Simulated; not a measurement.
# SiC (P6_3mc): Si_C (site 2), q = −2, part 2 of 2

Aim: the structure, spin and electronic states of Si_C (site 2) in SiC (P6_3mc) with charge −2. The model is a cell of 108 host atoms with 1 C taken out and 1 Si put in.

Plane-wave PAW DFT, r2SCAN; relaxation and single points of a defect supercell at fixed charge in a uniform background.

So far: The starting structure; Relaxing the atoms, r2SCAN.

## 3. Levels and charges at this geometry

Level of this step: plane-wave PAW DFT, r2SCAN; single point of a charged defect supercell on the structure relaxed with r2SCAN; PAW set soft_1.

Defect states can disperse in a cell of this size, so the energy is taken again at a 2×2×2 shifted mesh, on the relaxed structure. This run also reports how far each state near the gap is spread, and the spin density at the nuclei.

The sampling is now a 2×2×2 shifted mesh.

qm2_M2.point/input.yaml

```yaml
crystal:
  checkpoint: "../qm2_M2.relax.run"
  host: checkpoint
total_charge: -2
basis:
  ecutwfc: 500
  xc_grid: 2
hamiltonian:
  xc: r2scan
  pseudopotentials: { kind: paw, paw: { folder: soft_1 } }
kpoints:
  mp_grid: { grid: [2, 2, 2], shift: [0.5, 0.5, 0.5] }
magnetization:
  spin_polarized: true
  initial_magnetization: 2
  spin_locking: { lock_magnetization: hard }
scf:
  occupations: { method: fermi_dirac, width: 0.01 }
  max_iter: 100
output:
  forces: true
  eigenvalues: true
  charged_corrections:
    epsilon: [7.09, 7.09, 7.35]
    static_epsilon: [10.43, 10.43, 10.95]
    defect_position: [0.666667, 0.666667, 0.374367]
  eigenstates: { localisation: true }
  populations: true
  efg: {}
checkpoint:
  read: "../qm2_M2.relax.run"
  write: "../qm2_M2.point.run"
  compress: false
  write_wavefunctions: false
  write_every: 100000
```

On the command line:

```sh
dft run input.yaml --threads 8 --pin off --max-ram 15073MiB --backend cpu --events-out ev --progress --plain --runs-dir out
```

Numbers of over 12 decimals in the logs are rounded to 6 here.

The log of the run:

```text
[...]
crystal.checkpoint: the structure is that of <dir>, a `relax` run, at its step 6: its result, under r2scan at a charge of -2 e; 108 atoms read, 0 with a starting moment; crystal.structure_sha256 for this input is
[...]
Crystal: 108 atoms, lattice volume = 1116.095 Å³
Basis set: ecut = 500 eV, 28399 PW (Γ), exchange–correlation on 144×144×240 points (8 copies of the dense FFT grid, shifted against one another)
Bands: 326, of which v1, the nominal top of the filled ones, is band 217 counted from 1 (216 counted from 0)
Symmetry: 1 space group operations
[...]
k-points: 4 of 8 (time reversal used)
[...]
Stability of the state it starts from, as read at its close in the collinear treatment: not read, because the mixer in use, unlike msr1, does not test its closes by its own steps (another_mixer); its run was given moments
Starting moments: Σ|m| = 2 μB on 108 of 108 sites; this step starts from the density that it was given
[...]
SCF iter  11: F=-48490.390987 eV  HF=-48490.390987 eV  |F-HF|=1.62e-9  |Δ(HF+E_count)|=   1.53e-9  Δρ=5.62e-7 (↑5.62e-7 ↓5.19e-7)  dr2=1.11e-8  dr2_τ=3.75e-11  dr2_m=1.93e-10  M=2.000 μB ∫|m|=2.050 μB  ethr=1.21e-11  ⟨swp⟩=3.0  Hψ=5688  notcnv=0
SCF 1 converged in 11 iterations: F = -48490.390987 eV  dr2 = 1.11e-8
[...]
this state was not tested for a lower state beside it, because the mixer in use, unlike msr1, does not test its closes by its own steps (another_mixer; see scf.mixing.algorithm and scf.lower_state_search)
SCF converged after 11 iterations
Magnetization: 2.0000 μB (218.0000 up, 216.0000 down)
Absolute magnetization: 2.0558 μB (∫|ρ↑−ρ↓|, with the PAW one-centre terms)
[...]
Per-site moments (μB) at R_I (Å): [(0.00332196, 0.775569), (0.00356506, 0.765319), (0.00577761, 0.776402), [... 105 left out ...]
Free energy (F): -48490.390987 eV
[...]
Internal energy: -48490.390987 eV  (E = F + TS)
E sigma→0 (E₀):  -48490.390987 eV
Entropy (-TS):   -0.000000 eV (-0.000 meV/atom)
Fermi energy:    12.146155 (↑ 12.319618, ↓ 11.081759) eV
[...]
--- Forces (eV/Å), atoms counted from 1 ---
  atom   1  Si     0.03652088    -0.01752606     0.02225322
  atom   2  Si    -0.11499941     0.06497810     0.08673815
  [... 5 atoms left out ...]
  atom   8  C      0.17706891    -0.04330746    -0.07214429
  [... 23 atoms left out ...]
  atom  32  C      0.13274798    -0.10922433    -0.07012604
  [... 17 atoms left out ...]
  atom  50  Si    -0.01247044     0.07444173     0.04060795
  [... 5 atoms left out ...]
  atom  56  C      0.11475247    -0.15728331    -0.06763096
  [... 5 atoms left out ...]
  atom  62  Si    -0.00904585     0.02055494     0.07229886
  [... 17 atoms left out ...]
  atom  80  C      0.08825472    -0.10573685    -0.08346532
  [... 11 atoms left out ...]
  atom  92  C      0.15279061    -0.07088351    -0.08287855
  [... 5 atoms left out ...]
  atom  98  Si    -0.04839784     0.00758370     0.02973609
  [... 2 atoms left out ...]
  atom 101  Si     0.11025593    -0.09215719     0.14280868
  [... 2 atoms left out ...]
  atom 104  Si     0.10962248    -0.08676184    -0.09876629
  [... 4 atoms left out ...]
  max |Σ_I F_I| component: 6.23e-2 eV/Å
--- PAW observables at the nuclei: V_zz in 10²¹ V/m², potentials from the cell's mean, atoms counted from 1 ---
  [... 14 lines on atoms farther from the defect left out ...]
  atom   8  C  V_zz =    -0.921260   η = 0.4144   by run symmetry: allowed
            electrostatic potential = -418.758367 V   contact ρ = 865.540690 e/Å³   contact ρ_s (e/Å³): all electrons +0.039931, valence +0.040273
  [... 46 lines on atoms farther from the defect left out ...]
  atom  32  C  V_zz =    -0.893931   η = 0.4088   by run symmetry: allowed
[...]
atom  50  Si V_zz =    -2.553050   η = 0.0376   by run symmetry: allowed
[...]
atom  56  C  V_zz =    -0.922838   η = 0.4177   by run symmetry: allowed
[...]
atom  62  Si V_zz =    -2.662654   η = 0.0625   by run symmetry: allowed
[...]
atom  80  C  V_zz =    -0.890806   η = 0.4394   by run symmetry: allowed
[...]
atom  92  C  V_zz =    -0.895301   η = 0.4005   by run symmetry: allowed
[...]
atom  98  Si V_zz =    -2.575876   η = 0.0493   by run symmetry: allowed
[...]
atom 101  Si V_zz =    -2.167209   η = 0.1191   by run symmetry: allowed
[...]
atom 104  Si V_zz =    +0.957302   η = 0.0383   by run symmetry: allowed
[...]
F Makov-Payne    = n/a  (the rows are of the electrons' constant alone; dft place-levels tells what screens the charge)
[...]
--- Band table (eV; the first three rows and the last of 8) ---
[...]
[... further k-points left out ...]
--- Löwdin populations: 108 sites ---
  site symbol       q [e]    m [muB]
     0     Si      2.9479     0.0148
     1     Si      2.9448     0.0169
  [... 5 atoms left out ...]
     7      C      4.9902     0.0060
  [... 23 atoms left out ...]
    31      C      4.9897     0.0075
  [... 17 atoms left out ...]
    49     Si      3.1798     0.0168
  [... 5 atoms left out ...]
    55      C      4.9903     0.0060
  [... 5 atoms left out ...]
    61     Si      3.1858     0.0191
  [... 17 atoms left out ...]
    79      C      4.9894     0.0076
  [... 11 atoms left out ...]
    91      C      4.9896     0.0076
  [... 5 atoms left out ...]
    97     Si      3.1799     0.0166
  [... 2 atoms left out ...]
   100     Si      3.1975     0.0204
  [... 2 atoms left out ...]
   103     Si      4.2232     0.0183
  [... 4 atoms left out ...]
  spilling = 0.010935 (of n_electrons = 434.000000)
```

Run time: 4.4 min. Hardware: 8 threads of Arm Neoverse V1, shared host; peak memory 11 GiB.

Under r2SCAN at a 2×2×2 shifted mesh the largest force component on this structure is 0.18 eV/Å, so it isn't at rest in these settings.

States next to the filling edge at the first k-point, on the run's own zero (eigenstates.tsv). The participation number counts the atoms that a state is spread over, of 108; bands count from 0.

```csv
spin,band,energy (eV),occupation,participation,largest share on,share
down,210,8.886,1.00,72.1,C91,0.03
down,211,8.974,1.00,75.9,C43,0.02
down,212,9.044,1.00,76.3,Si104,0.03
down,213,9.296,1.00,18.7,Si104,0.18
down,214,9.536,1.00,19.2,Si104,0.17
down,215,9.758,1.00,12.4,Si104,0.21
down,216,12.260,0.00,99.9,Si64,0.02
down,217,12.288,0.00,100.8,Si87,0.02
down,218,12.552,0.00,95.4,Si101,0.02
down,219,12.594,0.00,97.3,Si64,0.02
down,220,12.868,0.00,103.7,Si104,0.02
up,212,9.028,1.00,76.2,Si104,0.03
up,213,9.276,1.00,19.0,Si104,0.17
up,214,9.507,1.00,20.0,Si104,0.16
up,215,9.735,1.00,12.6,Si104,0.21
up,216,12.154,1.00,97.6,Si64,0.02
up,217,12.187,1.00,100.6,Si87,0.02
up,218,12.452,0.00,92.8,Si101,0.02
up,219,12.496,0.00,96.9,Si64,0.02
up,220,12.784,0.00,103.6,Si104,0.02
up,221,13.260,0.00,98.8,Si99,0.02
up,222,13.346,0.00,89.7,Si62,0.03
```

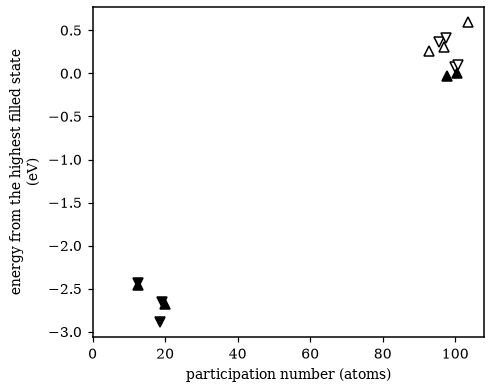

States next to the filling edge at the first k-point: energy against spread. Filled marks are occupied, open marks empty; triangles up and down are the spins.

Under r2SCAN at the first k-point of a 2×2×2 shifted mesh, the highest filled state is spin up, spread over 101 of 108 atoms, and the lowest empty one, 0.07 eV above it, is spin down, spread over 100 of 108 atoms.

Löwdin populations of the atoms near the centre, and their excess over far atoms of the same element, which can also hold differences between inequivalent host sites (the log counts sites from 0):

```csv
atom,distance from the centre (Å),electrons,excess
Si104,0.04,4.223,1.264
Si98,2.12,3.180,0.220
Si50,2.12,3.180,0.220
Si62,2.16,3.186,0.226
Si101,2.17,3.197,0.238
C92,3.10,4.990,-0.002
C32,3.10,4.990,-0.002
C56,3.13,4.990,-0.001
```

The atoms' spheres hold 0.40 of the 2 μB, none over 0.01 μB.

Contact couplings A = (2/3) μ0 ge μB gN μN ρs / (2S h), for each element's most abundant magnetic isotope:

```csv
atom,isotope,distance from the centre (Å),contact spin density (e/Å³),A (MHz)
C59,13C,3.18,0.206,17.1
C107,13C,3.18,0.205,17.1
C58,13C,3.16,0.198,16.5
C106,13C,3.16,0.198,16.5
C22,13C,4.35,0.197,16.4
C82,13C,4.35,0.195,16.3
C94,13C,4.34,0.192,16.0
C70,13C,3.17,0.172,14.4
C95,13C,4.35,0.172,14.3
C9,13C,6.90,0.171,14.2
```

From the caveats of place-levels on the r2SCAN run of this state at a 2×2×2 shifted mesh, each cut to its opening words:

- charge −2 (2 μB): it parts from the run at its places by a charge that spreads by about 3.7 Å along one vector (1.4 Å or more is wide), by its potential at epsilon [7.09, 7.09, [...]
- charge −2 (2 μB): its alignment with the host at atomic sites is doubtful: the mean over the far sites moves by -0.1390 eV from their farther parts to their nearer, more than [...]
- charge −2 (2 μB): its sublattices stand up to 0.0201 Å off the host's, which by the two runs' forces adds about +0.03 eV to its energy against the host's, and moves the band [...]
- charge −2 (2 μB): its moments are held at its close (magnetization.spin_locking), by a field of 0.042 eV a Bohr magneton, and its energy and levels are of the state that this [...]
- charge −2 (2 μB): flagged: stability check not made

## 4. Results

| Quantity | Value |
| --- | --- |
| charge | −2 |
| total moment | 2.00 μB, locked in the input |
| energy over the lowest state of this charge, uncorrected | 0.02 eV |
| energy gained in the first finished relaxation of this state as set up | 7.74 eV, from the randomly displaced start |
| largest displacement from the ideal sites | 0.28 Å |
| neighbours of Si104 | Si 2.13, Si 2.14, Si 2.14, Si 2.16, C 3.12, C 3.13, C 3.13, C 3.13, C 3.13, C 3.13, C 3.15, C 3.16, C 3.18, C 3.18 Å |
| move of Si104 off its site | 0.03 Å |
| highest filled state at the first k-point | spin up, spread over 101 of 108 atoms |
| lowest empty state at the first k-point | 0.07 eV above it, spin down, spread over 100 of 108 atoms |

What this shows: At charge −2 the cell relaxes by 7.74 eV from its start (a figure that depends in part on that start) in its first finished relaxation; after the last one (r2SCAN) atoms stand up to 0.28 Å from the ideal sites; at the first k-point the highest filled state is spread over 101 of 108 atoms and the lowest empty one lies 0.07 eV above it. place-levels (r2SCAN) holds charge −2 at 0 μB (lowest) and 2 μB (0.02 eV over the lowest), and puts (−1/−2) at 2.45 eV (with band filling) above the valence top, with a gap of 2.37 eV. Another run of this charge, with another spin or start, lies 0.02 eV lower under r2SCAN at a 2×2×2 shifted mesh, a margin that sampling or further relaxation can turn. The energy fell by 7.737 eV from the randomly displaced start; against the sites as typed, Si62 ends farthest off, by 0.28 Å, once the mean shift is taken out. Under r2SCAN the spin or a carrier reads as spread out; as far as it is, those hyperfine couplings shrink as the cell grows and aren't those of a centre alone. What this leaves open: r2SCAN makes the gap too small and tends to spread out bound carriers; force components of up to 0.18 eV/Å remain in a run at the final settings.

[Logs are printed without paths, hosts, clocks, repeated set-up lines and the standing remarks that a program may print on its own settings, such as how far it seeks lower states.]

[Hosts, paths, dates, database ids (printed as entryN), source tags and the programs' standing remarks are cut or masked in the printed files.]

[A defect's name tells the site on which it was built; relaxed atoms can leave that site.]

[For some hosts the program warned that the k-mesh of the response run may be too coarse for force constants and the static dielectric constant; such warnings are not shown here.]
